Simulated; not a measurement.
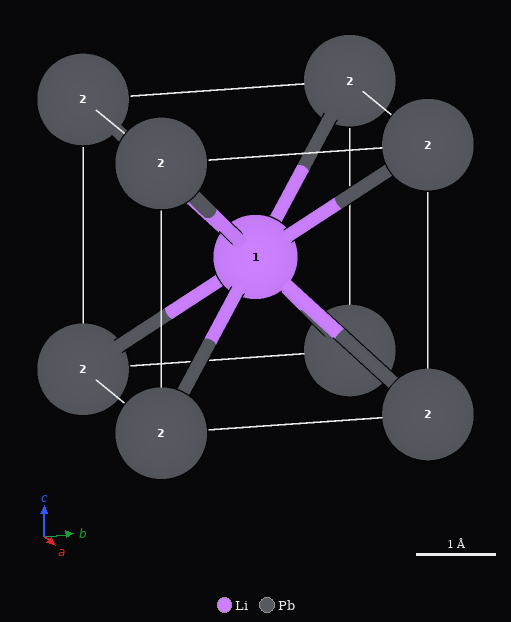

*The structure as given in the input (ball-and-stick view of the cell of the calculation, seen slightly off an axis; atoms are numbered from 1 in the order of the input). An atom can appear more than once, as a periodic image.*

Near neighbours in the periodic cell (some may lie outside the picture): Li has 8 Pb at 3.05 Å; Pb has 8 Li at 3.05 Å.

# Single-point calculation of LiPb

The run: single-point calculation of LiPb (Pm-3m, 2 atoms in the cell). Method and program: DFT PBE, spin-orbit coupling, plane waves, PAW.

The structure derives from an entry of the Crystallography Open Database. It belongs to a series of runs on one base structure; here: spin-orbit coupling: topological invariants. Figures and captions count atoms from 1; the log counts them from 0 in places.

### The program's output
```
Engine: dft, aarch64-unknown-linux-gnu
Pseudopotentials: kind: paw_fr
Pseudopotential: Li, paw_fr, valence charge 3, recommended cutoff 420 eV (normal), Li.paw#standard-fr
Pseudopotential: Pb, paw_fr, valence charge 14, recommended cutoff 420 eV (normal), Pb.paw#standard-fr
Functional definition: PBE
  parameter kappa = 0.804
  parameter beta = 0.06672455060314922
  exchange = pbe_x(kappa = kappa, mu = beta*pi^2/3)
  correlation = pbe_c(beta = beta)
non-collinear run that drives no moment, with spin-orbit: no starting moment large enough to seed its density (crystal.atoms[].spin), no starting occupations that ask for one, no magnetisation constraint and no magnetic field, so the semilocal B_xc is pinned to zero
Crystal: 2 atoms, lattice volume = 43.689 Å³
Basis set: ecut = 420 eV, 847 PW (Γ), exchange–correlation on 48×48×48 points (8 copies of the dense FFT grid, shifted against one another)
Bands: 26, of which v1, the nominal top of the filled ones, is band 17 counted from 1 (16 counted from 0)
Symmetry: 48 space group operations + 48 with time reversal
Magnetic group: BNS 221.93 (UNI 1595), of the structure as read, at distance tolerance 3.5e-5 Å
k-points: 20 of 216
Projection manifold: j_resolved (fully-relativistic pseudo-atomic orbitals)
Non-local potential: Li, projectors of the file, l = 0: 3, l = 1: 4, l = 2: 2
Non-local potential: Pb, projectors of the file, l = 0: 2, l = 1: 4, l = 2: 4, l = 3: 4
PAW form: soft (Blöchl's): semilocal exchange-correlation on the pseudo side does not see the compensation charge
PAW one-centre angular grid: Li, 110 points (default); XC on 64 Gauss nodes
PAW one-centre angular grid: Pb, 590 points (default); XC on 96 Gauss nodes
Initial density: superposition of atomic densities (chi_scale 0.1, normalization cell, long waves kept (reshape's long-wave potential 0.00 eV rms))
Initial wavefunctions: pseudopotential atomic-orbital guess
Functional: x = pbe(κ = 0.804, μ = 0.2195149727645171), c = pbe(β = 0.06672455060314922)
SCF iter   1: F=—  HF=-12150.556340 eV  |F-HF|=—  |Δ(HF+E_count)|=         —  Δρ=2.22e-2  dr2=2.88e-1  dr2_m=0.00e0 (ungated)  ethr=3.10e-3  |M|=0.00e0 ∫|m|=0.00e0 μB  |m|>n=0.0e0 m-floor=0.0e0 τ_xc=0.0e0  β_m=0.30  ⟨swp⟩=10.9  Hψ=1712  notcnv=0  defer=6
preconditioner: auto → none  [insulator: Δε(μ)=0.247 eV  Ē_g=17.011 eV  σ=0.050 eV  W_gap=0.60  n_scr=6 (ndim 8)  ℏωp=21.8 eV  f_vac=0.000  D(μ)=1.97/eV (n_scr^D=18)  ε∞_Penn≈2.6]
SCF iter   2: F=—  HF=-12150.446460 eV  |F-HF|=—  |Δ(HF+E_count)|=   1.10e-1  Δρ=1.41e-2  dr2=7.51e-2  dr2_m=0.00e0 (ungated)  ethr=1.70e-3  |M|=0.00e0 ∫|m|=0.00e0 μB  |m|>n=0.0e0 m-floor=0.0e0 τ_xc=0.0e0  β_m=0.45  ⟨swp⟩=2.5  Hψ=407  notcnv=0  defer=82
SCF iter   3: F=—  HF=-12150.416749 eV  |F-HF|=—  |Δ(HF+E_count)|=   2.97e-2  Δρ=4.61e-3  dr2=3.93e-3  dr2_m=0.00e0 (ungated)  ethr=4.42e-4  |M|=0.00e0 ∫|m|=0.00e0 μB  |m|>n=0.0e0 m-floor=0.0e0 τ_xc=0.0e0  β_m=0.63  ⟨swp⟩=3.7  Hψ=453  notcnv=0  defer=82
SCF iter   4: F=—  HF=-12150.416985 eV  |F-HF|=—  |Δ(HF+E_count)|=   2.36e-4  Δρ=5.14e-4  dr2=8.77e-5  dr2_m=0.00e0 (ungated)  ethr=2.31e-5  |M|=0.00e0 ∫|m|=0.00e0 μB  |m|>n=0.0e0 m-floor=0.0e0 τ_xc=0.0e0  β_m=0.82  ⟨swp⟩=2.2  Hψ=396  notcnv=0  defer=82
SCF iter   5: F=—  HF=-12150.416998 eV  |F-HF|=—  |Δ(HF+E_count)|=   1.24e-5  Δρ=2.17e-4  dr2=2.39e-5  dr2_m=0.00e0 (ungated)  ethr=5.16e-7  |M|=0.00e0 ∫|m|=0.00e0 μB  |m|>n=0.0e0 m-floor=0.0e0 τ_xc=0.0e0  β_m=0.72  ⟨swp⟩=2.0  Hψ=406  notcnv=0  defer=82
SCF iter   6: F=—  HF=-12150.416988 eV  |F-HF|=—  |Δ(HF+E_count)|=   9.90e-6  Δρ=4.64e-5  dr2=1.14e-6  dr2_m=0.00e0 (ungated)  ethr=1.40e-7  |M|=0.00e0 ∫|m|=0.00e0 μB  |m|>n=0.0e0 m-floor=0.0e0 τ_xc=0.0e0  β_m=0.85  ⟨swp⟩=2.0  Hψ=352  notcnv=0  defer=82
SCF iter   7: F=-12150.416987 eV  HF=-12150.416987 eV  |F-HF|=5.85e-9  |Δ(HF+E_count)|=   4.34e-7  Δρ=4.84e-6  dr2=7.39e-9  dr2_m=0.00e0 (ungated)  ethr=5.88e-10  |M|=0.00e0 ∫|m|=0.00e0 μB  |m|>n=0.0e0 m-floor=0.0e0 τ_xc=0.0e0  ⟨swp⟩=11.3  Hψ=1508  notcnv=0
Converged-ψ floor refinement (derivative, response, wavefunction or occupation consumer): ⟨swp⟩=8.1  Hψ=2685  notcnv=0
SCF 1 converged in 7 iterations: F = -12150.416987 eV  dr2 = 7.39e-9
  greatest PAW one-centre occupation: 1.000 electrons in one spin orbital (limit 2), on the Li atom at site 0 (counted from 0), in its partial waves of l = 0
```

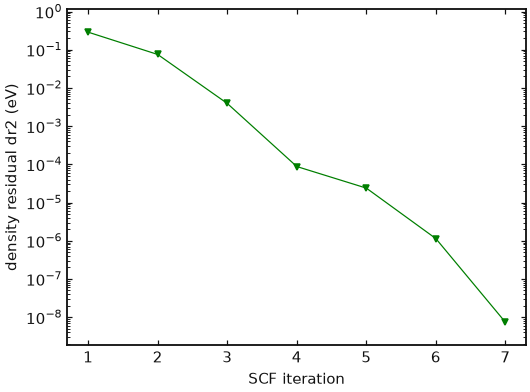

*Convergence of the self-consistent field: density residual dr2 against the SCF iteration.*

The residual falls at every step.

```
SCF converged after 7 iterations
Magnetization: |M| = 0.0000 μB,  M = (+0.0000, +0.0000, +0.0000) μB
Absolute magnetization: 0.0000 μB (∫|m|)
  site 0: m = (+0.0000, +0.0000, +0.0000) μB, |m| = 0.0000 μB  (R = 1.26 Å)
  site 1: m = (+0.0000, +0.0000, +0.0000) μB, |m| = 0.0000 μB  (R = 1.26 Å)
Free energy (F): -12150.416987 eV
Harris-Foulkes:  -12150.416987 eV  (|F-HF|=5.85e-9)
Internal energy: -12150.414733 eV  (E = F + TS)
E sigma→0 (E₀):  -12150.415860 eV
Entropy (-TS):   -0.002254 eV (-1.127 meV/atom)
Fermi energy:    8.174543 eV
--- Per-component energies (eV) ---
  E_band       = -138.703199
  E_kinetic    = 313.386071
  E_local      = -1237.948717  (includes V_loc(G=0)·N_el)
  E_nonlocal   = 317.136543
  E_hartree    = 483.449989
  E_xc         = -231.578171
  E_vxc        = -146.680701  (∫ρ·V_xc dr)
  E_paw        = -10468.129493  (= ΣΔE_a)
  E_vpaw       = -351.493212  (= ΣTr[D̂ρ^β])
  E_aug_tail   = 0.000063  (compensation charges beyond the density's cutoff)
  E_ewald      = -1326.731019
  E_smearing   = -0.002254  (= −TS)
  E_closure    = -0.000000  (closes the sum)
  Σ components = -12150.416987   (vs F -12150.416987, Δ=0.00e0)
--- Forces (eV/Å), atoms counted from 1 ---
  atom   1  Li     0.00000000     0.00000000     0.00000000
  atom   2  Pb    -0.00000000     0.00000000     0.00000000
  max |Σ_I F_I| component: 1.75e-29 eV/Å
--- Stress (GPa, compression-positive) ---
        1.416209      -0.000000       0.000000
        0.000000       1.416209       0.000000
        0.000000       0.000000       1.416209
  P = ⅓ Tr σ = 1.4162 GPa (14.162 kbar)
--- Band table (eV; the first three rows and the last of 20) ---
  k-point 0: bands = ["-38.4164", "-38.4164", "-9.6954", "-9.6954", "-9.6954", "-9.6954", "-7.1853", "-7.1853", "-7.1853", "-7.1853", "-7.0115", "-7.0115", "-2.0733", "-2.0733", "9.4868", "9.4868", "11.1402", "11.1402", "11.1402", "11.1402", "13.9878", "13.9878", "14.9297", "14.9297", "14.9297", "14.9297"]
  k-point 1: bands = ["-38.4161", "-38.4161", "-9.6965", "-9.6965", "-9.6829", "-9.6829", "-7.1860", "-7.1860", "-7.1595", "-7.1595", "-7.0264", "-7.0264", "-1.7960", "-1.7960", "8.1544", "8.1544", "10.5635", "10.5635", "11.5398", "11.5398", "14.2458", "14.2458", "15.1636", "15.1636", "17.4578", "17.4578"]
  k-point 2: bands = ["-38.4155", "-38.4155", "-9.6990", "-9.6990", "-9.6614", "-9.6614", "-7.1902", "-7.1902", "-7.1060", "-7.1060", "-7.0526", "-7.0526", "-1.0579", "-1.0579", "5.5410", "5.5410", "11.3638", "11.3638", "12.6595", "12.6595", "14.3692", "14.3692", "15.8537", "15.8537", "16.8900", "16.8900"]
  k-point 19: bands = ["-38.4128", "-38.4128", "-9.6536", "-9.6536", "-9.6536", "-9.6536", "-7.2224", "-7.2224", "-6.9988", "-6.9988", "-6.9988", "-6.9988", "2.8569", "2.8569", "6.6201", "6.6201", "8.3255", "8.3255", "8.3255", "8.3255", "10.8653", "10.8653", "10.8653", "10.8653", "11.0036", "11.0036"]
--- Löwdin populations: 2 sites ---
  site symbol       q [e]
     0     Li      2.3290
     1     Pb     14.5784
  spilling = 0.005448 (of n_electrons = 17.000000)
--- Topological invariants of the lowest 17 bands, as many as the electrons (of this functional, at the state reached) ---
  no Z2 indices: the filled and the empty bands touch
  bands 17 and 18 are not found separated in these cells of the mesh, within one of each symmetry-equivalent set of those that the search began with, neighbours on one line: 10
    smallest gap kept 0 eV, known to 3.9e-4 eV, at k = (0.3333, 0.3333, 0.3333) in reciprocal vectors, cells: 10
  smallest direct gap kept (no minimum is searched for): 0 eV, known to 3.9e-4 eV, at k = (0.0000, 0.0000, 0.0000) in reciprocal vectors
  plane       ν
  k1 = 0      –   in a cell that reaches it, or an image of one, bands 17 and 18 touch: smallest gap kept 0 eV, known to 3.9e-4 eV, at k = (0.0000, 0.0000, 0.0000) in reciprocal vectors
  k1 = 1/2    –   in a cell that reaches it, or an image of one, bands 17 and 18 touch: smallest gap kept 0 eV, known to 3.9e-4 eV, at k = (0.0000, 0.0000, 0.3333) in reciprocal vectors
  k2 = 0      –   in a cell that reaches it, or an image of one, bands 17 and 18 touch: smallest gap kept 0 eV, known to 3.9e-4 eV, at k = (0.0000, 0.0000, 0.0000) in reciprocal vectors
  k2 = 1/2    –   in a cell that reaches it, or an image of one, bands 17 and 18 touch: smallest gap kept 0 eV, known to 3.9e-4 eV, at k = (0.0000, 0.0000, 0.3333) in reciprocal vectors
  k3 = 0      –   in a cell that reaches it, or an image of one, bands 17 and 18 touch: smallest gap kept 0 eV, known to 3.9e-4 eV, at k = (0.0000, 0.0000, 0.0000) in reciprocal vectors
  k3 = 1/2    –   in a cell that reaches it, or an image of one, bands 17 and 18 touch: smallest gap kept 0 eV, known to 3.9e-4 eV, at k = (0.0000, 0.0000, 0.3333) in reciprocal vectors
```

The run was set up as follows.

### Input file
```yaml
crystal:
  lattice:
    - [3.5220001976, 0.0, 0.0]
    - [0.0, 3.5220001976, 0.0]
    - [0.0, 0.0, 3.5220001976]
  atoms:
    - { symbol: Li, position: [0.5, 0.5, 0.5] }
    - { symbol: Pb, position: [0.0, 0.0, 0.0] }
basis:
  ecutwfc: 420
  ecutrho_ratio: 4
kpoints:
  mp_grid: { grid: [6, 6, 6] }
hamiltonian:
  xc: pbe
scf:
  occupations: { method: gaussian, width: 0.05 }
output:
  forces: true
  stress: true
  eigenvalues: true
  populations: true
  topological_invariants: true
magnetization:
  noncollinear: true
  spin_orbit: true
```

Run as:
```bash
dft run input.yaml --threads 4 --pin off --max-ram 9216MiB --backend cpu --events-out ev --progress --plain --runs-dir out
```

### Key numbers

| quantity | value |
| --- | --- |
| outcome | converged |
| space group (tolerance 0.01 Å) | Pm-3m (221) |
| electrons treated | 17 |
| free energy | −12150.4170 eV |
| Fermi energy | 8.175 eV |
| gap on the k-point mesh | none (metallic) |
| net moment of the cell | 0.00 μB |
| integrated absolute moment | 0.00 μB |
| pressure | 1.42 GPa |
| largest force (length of the vector) | under 0.001 eV/Å |
| hardware | 4 threads of Arm Neoverse V2, 24 GiB of memory available, shared host |
| wall time | 1.8 s (CPU time 6.3 s) |
| peak memory | 0.47 GiB |
